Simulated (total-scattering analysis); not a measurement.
# Simulated diffraction from amorphous 67TiO₂–33SnO₂ (mol %)

The sample is amorphous 67TiO₂–33SnO₂ (mol %) at 300 K, 498 atoms in a periodic box. The method: classical molecular dynamics, Morse and Coulomb pair potential with partial charges (Pedone, Malavasi, Menziani, Cormack and Segre, J. Phys. Chem. B 110, 11780 (2006)). The density is 3.99 g/cm³. All curves are averages over 8.0 ps. How it was made: 498 atoms placed at random at 4.56 g/cm³, melted at 3500 K for 8 ps, cooled at 500 K/ps. So fast a quench leaves no time for crystals.

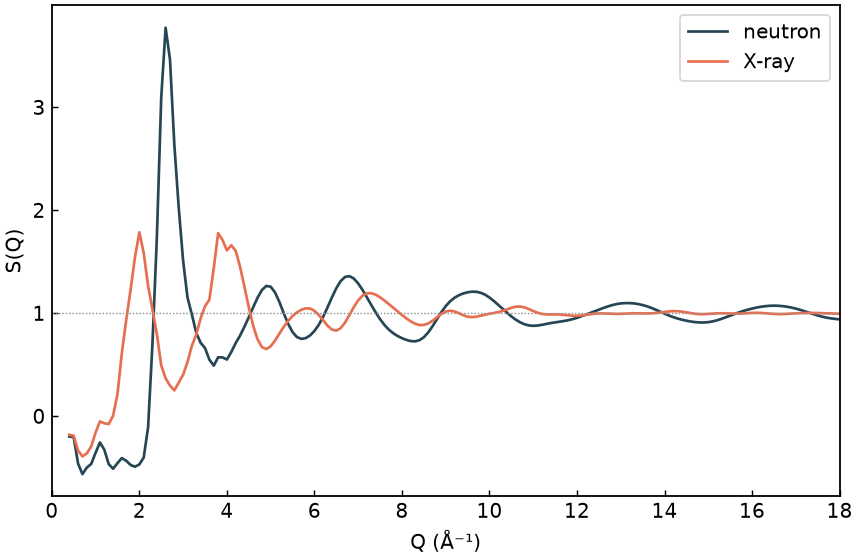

The X-ray curve is highest at Q = 3.84 Å⁻¹ (S ≈ 1.8), the neutron curve at 2.61 Å⁻¹ (S ≈ 3.8). The two differ because they weigh the pairs of atoms differently: Ti–O counts for 21 % with X-rays (at Q = 0, by the numbers of electrons) and −40 % with neutrons, O–O for 11 % and 103 %. Ti scatters neutrons with a negative length, so its pairs with other elements enter the neutron curve upside down. The first clear peak of the X-ray curve, at 2.00 Å⁻¹, stands for a repeat length of 2π/Q = 3.14 Å. S(Q) may fall below zero in this (Faber–Ziman) form, because a smooth part from the difference between the atoms, ⟨f²⟩ − ⟨f⟩², is taken off first.

```
 pair  share for X-rays at Q = 0 (%)  share for neutrons (%)
  O–O                           11.5                   103.4
 Ti–O                           21.1                   −40.1
 Sn–O                           23.7                    36.7
Ti–Sn                           21.8                    −7.1
Sn–Sn                           12.3                     3.3
Ti–Ti                            9.7                     3.9
```

The run (LAMMPS, dynamics of 14800 steps in all, Ti111Sn55O332, 498 atoms) took 38 s on 1 thread of Intel Xeon Platinum 8488C (Sapphire Rapids), shared host.
